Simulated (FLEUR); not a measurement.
# Energy of CeO2 along an even scaling of the cell

System: CeO2 (Fm-3m, 3 atoms in the cell).
Method: Kohn-Sham DFT of a periodic cell, PBEsol, all-electron, spin-polarised (FLEUR MaX-R8.1 (later development tree)).

The 7 runs differ only in the geometry, by an even scaling of the cell at fixed fractional positions. The structure derives from an entry of the Crystallography Open Database.

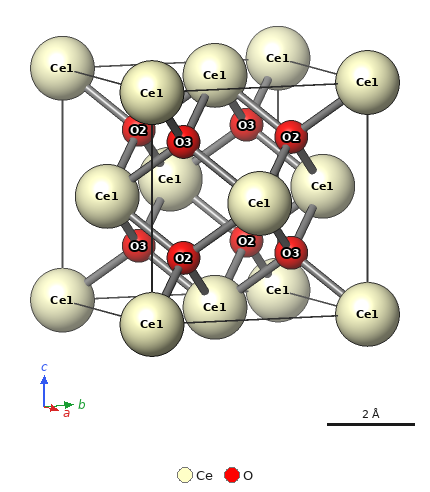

Figure 1. The structure of run 4 (ball-and-stick view of the cell 4 times as large as that of the calculation, set on its symmetry axes, seen slightly off an axis; atoms are numbered from 1 in the order of the input). An atom can appear more than once, as a periodic image.

### Input of run 4
```
<?xml version="1.0" encoding="UTF-8" standalone="no"?>
<fleurInput fleurInputVersion="0.39">
   <comment>
      CeO2                                                                                                
   </comment>
   <calculationSetup>
      <cutoffs Kmax="4.59" Gmax="14.2" GmaxXC="14.2" numbands="0"/>
      <scfLoop itmax="60" minDistance="0.00001" maxIterBroyd="15" imix="Anderson" alpha="0.05" precondParam="0.0" spinf="2.0" sdNocoIR="T"/>
      <coreElectrons ctail="T" frcor="F" kcrel="0" coretail_lmax="0"/>
      <xcFunctional name="PBEs" relativisticCorrections="F"/>
      <magnetism jspins="2"/>
      <soc l_soc="F" theta="0.0" phi="0.0" spav="F"/>
      <expertModes spex="0" secvar="F"/>
      <geometryOptimization l_f="T" forcealpha="1.0" forcemix="BFGS" epsdisp="0.0005" epsforce="0.0002"/>
      <ldaU l_linMix="F" mixParam="0.05" spinf="1.0"/>
   </calculationSetup>
   <cell>
      <bzIntegration valenceElectrons="24.0" mode="hist" fermiSmearingEnergy="0.00183747">
         <kPointListSelection listName="default-1"/>
         <!-- k-points included here -->
         <xi:include xmlns:xi="http://www.w3.org/2001/XInclude" href="kpts.xml"> </xi:include>
      </bzIntegration>
      <!-- symmetry operations included here -->
      <xi:include xmlns:xi="http://www.w3.org/2001/XInclude" href="sym.xml"> </xi:include>
      <bulkLattice scale="1.0">
         <bravaisMatrix>
            <row-1>    0.0000000000000000     5.1091580367747902     5.1091580367747902</row-1>
            <row-2>    5.1091580367747902     0.0000000000000000     5.1091580367747902</row-2>
            <row-3>    5.1091580367747902     5.1091580367747902     0.0000000000000000</row-3>
         </bravaisMatrix>
      </bulkLattice>
   </cell>
   <atomSpecies>
      <species name="Cerium (Ce1.000" element="Ce" atomicNumber="58">
         <mtSphere radius="2.41" gridPoints="819" logIncrement="0.016"/>
         <atomicCutoffs lmax="10" lnonsphr="10"/>
         <electronConfig flipSpins="F">
            <coreConfig>(1s1/2) (2s1/2) (2p1/2) (2p3/2) (3s1/2) (3p1/2) (3p3/2) (4s1/2) (3d3/2) (3d5/2) (4p1/2) (4p3/2) (4d3/2) (4d5/2)</coreConfig>
            <valenceConfig>(5s1/2) (5p1/2) (5p3/2) (6s1/2) (5d3/2) (5d5/2) (4f5/2) (4f7/2)</valenceConfig>
            <stateOccupation state="(5d3/2)" spinUp="0.2" spinDown="0.2"/>
            <stateOccupation state="(5d5/2)" spinUp="0.3" spinDown="0.3"/>
            <stateOccupation state="(4f5/2)" spinUp="0.4285714285714" spinDown="0.0"/>
            <stateOccupation state="(4f7/2)" spinUp="0.5714285714286" spinDown="0.0"/>
         </electronConfig>
         <energyParameters s="6" p="5" d="5" f="4"/>
         <lo type="SCLO" l="0" n="5" eDeriv="0"/>
         <lo type="HELO" l="1" n="6" eDeriv="0"/>
         <lo type="HELO" l="1" n="6" eDeriv="1"/>
         <lo type="SCLO" l="2" n="5" eDeriv="2"/>
         <lo type="SCLO" l="3" n="4" eDeriv="2"/>
      </species>
      <species name="Oxygen (O)" element="O" atomicNumber="8">
         <mtSphere radius="1.57" gridPoints="533" logIncrement="0.02"/>
         <atomicCutoffs lmax="8" lnonsphr="8"/>
         <electronConfig flipSpins="F">
            <coreConfig>(1s1/2)</coreConfig>
            <valenceConfig>(2s1/2) (2p1/2) (2p3/2)</valenceConfig>
            <stateOccupation state="(2p1/2)" spinUp="0.666667" spinDown="0.666667"/>
            <stateOccupation state="(2p3/2)" spinUp="1.333333" spinDown="1.333333"/>
         </electronConfig>
         <energyParameters s="2" p="2" d="3" f="4"/>
         <lo type="SCLO" l="0" n="2" eDeriv="2"/>
         <lo type="SCLO" l="1" n="2" eDeriv="2"/>
         <lo type="SCLO" l="2" n="3" eDeriv="2"/>
      </species>
   </atomSpecies>
   <atomGroups>
      <atomGroup species="Cerium (Ce1.000">
         <relPos label="                   1">.0000000000 .0000000000 .0000000000</relPos>
         <force calculate="T" relaxXYZ="TTT"/>
      </atomGroup>
      <atomGroup species="Oxygen (O)">
         <relPos label="                   2">-1.000/4.000 -1.000/4.000 -1.000/4.000</relPos>
         <relPos label="                   3">1.000/4.000 1.000/4.000 1.000/4.000</relPos>
         <force calculate="T" relaxXYZ="TTT"/>
      </atomGroup>
   </atomGroups>
   <output dos="F" band="F" slice="F">
      <checks vchk="F" cdinf="F"/>
      <bandDOS minEnergy="-.5*Htr" maxEnergy="0.5*Htr" sigma="0.015" storeEVData="T"/>
      <vacuumDOS vacdos="F" integ="F" star="F" nstars="0" locx1="0.0" locy1="0.0" locx2="0.0" locy2="0.0" nstm="0" tworkf="0.0"/>
      <unfoldingBand unfoldBand="F" supercellX="1" supercellY="1" supercellZ="1"/>
      <plotting iplot="0" polar="F">
         <plot TwoD="T" vec1="  1.0  0.0  0.0" vec2="  0.0  1.0  0.0" vec3="  0.0  0.0  1.0" zero="  0.0  0.0  0.0" file="plot"/>
      </plotting>
      <chargeDensitySlicing numkpt="0" minEigenval="0.0" maxEigenval="0.0" nnne="0" pallst="F"/>
      <specialOutput eonly="F"/>
      <moessbauerParams electricFieldGradient="T" isomerShift="T" coreHyperfine="T" valenceHyperfine="T"/>
      <magneticCircularDichroism mcd="F" energyLo="-10.0" energyUp="0.0"/>
   </output>
  <!-- We include the file relax.xml here to enable relaxations (see documentation) -->
  <xi:include xmlns:xi="http://www.w3.org/2001/XInclude" href="relax.xml"> <xi:fallback/> </xi:include>
</fleurInput>
```

Command:
```bash
inpgen -f crystal.txt -profile fastHighL; mpirun -n 4 fleur_MPI -pe_per_kpt 1
```

Run 6 has the same physical settings and fractional positions; its lattice vectors (Å) are:
```
   0.000000    2.739228    2.739228
   2.739228    0.000000    2.739228
   2.739228    2.739228    0.000000
```

### Results, with one run withheld

```csv
run,volume per atom (Å³),"free energy per atom, from the lowest run given (meV)",gap on the mesh (eV)
1,12.385,26.21,2.25
2,12.648,10.15,2.19
3,12.912,1.51,2.13
4,13.175,0.00,2.07
5,13.439,4.56,2.01
6,13.702,?,?
7,13.966,29.81,1.89
```

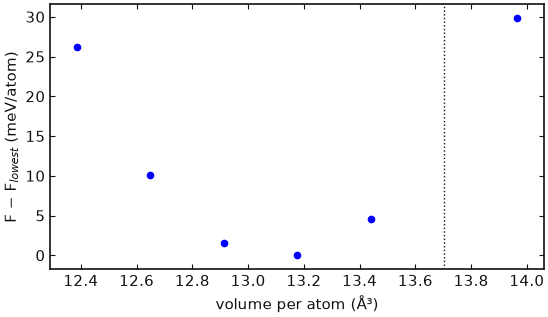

Figure 2. Free energy per atom of the runs given; the dotted line marks run 6.

Estimate the energy of run 6 from the others.

A cubic polynomial in V^(−2/3) (the Birch–Murnaghan form), fitted to the 6 runs given, misses them by at most 0.07 meV per atom. With x = V^(−2/3) − 0.18022 Å⁻², it reads F = −0.16284 + 377.71 x + 5.4675e+05 x² + 5.1291e+05 x³ (meV per atom). At run 6 it gives 14.66 meV per atom, and the run itself gives 14.76. The fit has its minimum at 13.108 Å³ per atom, where V d²F/dV² gives 192 GPa: the bulk modulus at this level, since symmetry fixes the shape and the positions. The gap on the mesh goes, without turning, from 2.25 eV in run 1 to 1.89 eV in run 7; run 6 has 1.95 eV. These are gaps of this functional on this mesh, which can miss the band edges; they aren't the measured gap.

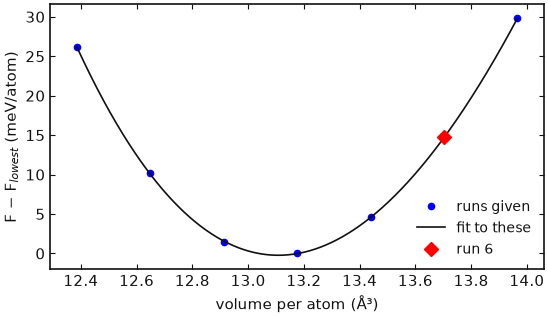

Figure 3. The fit and the withheld run.

### Output (run 6)
```
Welcome to FLEUR        (www.flapw.de)
      MaX-Release 8.1          (www.max-centre.eu)

 ========== k-point set info ==========
 Selected k-point list: default-1
 k-point list type: mesh
 9 x 9 x 9
 Number of k points: 35

 ------------Calculation Setup---------------------------
 Number of MPI-tasks      :            4
 Number of PE/node        :            4
 Number of OMP-threads    :            1
 Using exactly            1  PE per kpt
 Using exactly            1  PE per kpt
 k-points in parallel     :            4
 pe's per k-point         :            1
 No of k-point loops      :            8
 Info/Warning             : your k-point parallelism is not fully load-balanced
 Using exactly            1  PE per kpt
 Using exactly            1  PE per kpt
 Eigenvalue solver        :       lapack
 Number of basis functions:          570
 Approximate size of matrices (H+S) per k-point:         0.005 GB
 --------------------------------------------------------

 Iteration:     1   Distance:      31.91876962 me/bohr^3

 Iteration:     2   Distance:      26.48203999 me/bohr^3

 Iteration:     3   Distance:      29.54616849 me/bohr^3

 Iteration:     4   Distance:      12.44314688 me/bohr^3

 Iteration:     5   Distance:      15.14537511 me/bohr^3

 Iteration:     6   Distance:       4.80380471 me/bohr^3

 Iteration:     7   Distance:       4.53483897 me/bohr^3

 Iteration:     8   Distance:       1.29432992 me/bohr^3

 Iteration:     9   Distance:       1.34661354 me/bohr^3

 Iteration:    10   Distance:       0.47700771 me/bohr^3

 Iteration:    11   Distance:       0.50153059 me/bohr^3

 Iteration:    12   Distance:       0.34869239 me/bohr^3

 Iteration:    13   Distance:       0.05127482 me/bohr^3

 Iteration:    14   Distance:       0.08582172 me/bohr^3

 Iteration:    15   Distance:       0.00664963 me/bohr^3

 Iteration:    16   Distance:       0.00642323 me/bohr^3

 Iteration:    17   Distance:       0.00579710 me/bohr^3

 Iteration:    18   Distance:       0.00067359 me/bohr^3

 Iteration:    19   Distance:       0.00028104 me/bohr^3

 Iteration:    20   Distance:       0.00071983 me/bohr^3

 Iteration:    21   Distance:       0.00014389 me/bohr^3

 Iteration:    22   Distance:       0.00006720 me/bohr^3

 Iteration:    23   Distance:       0.00002114 me/bohr^3

 Iteration:    24   Distance:       0.00000598 me/bohr^3

 ********************************************************************
 Run finished successfully
 Stop message:
   all done
 ********************************************************************
```

Notes: Semilocal DFT without U tends to delocalise the f electrons of such compounds and to underestimate the gap.

Wall times with 3 atoms in the input: PBEsol equation of state (6 runs), 29 to 35 s each; PBEsol single point, 50 s. They ran on 4 MPI ranks of Intel Xeon 6975P-C (Granite Rapids). This isn't a like-for-like benchmark. The hosts were shared with other jobs, which can slow a run.
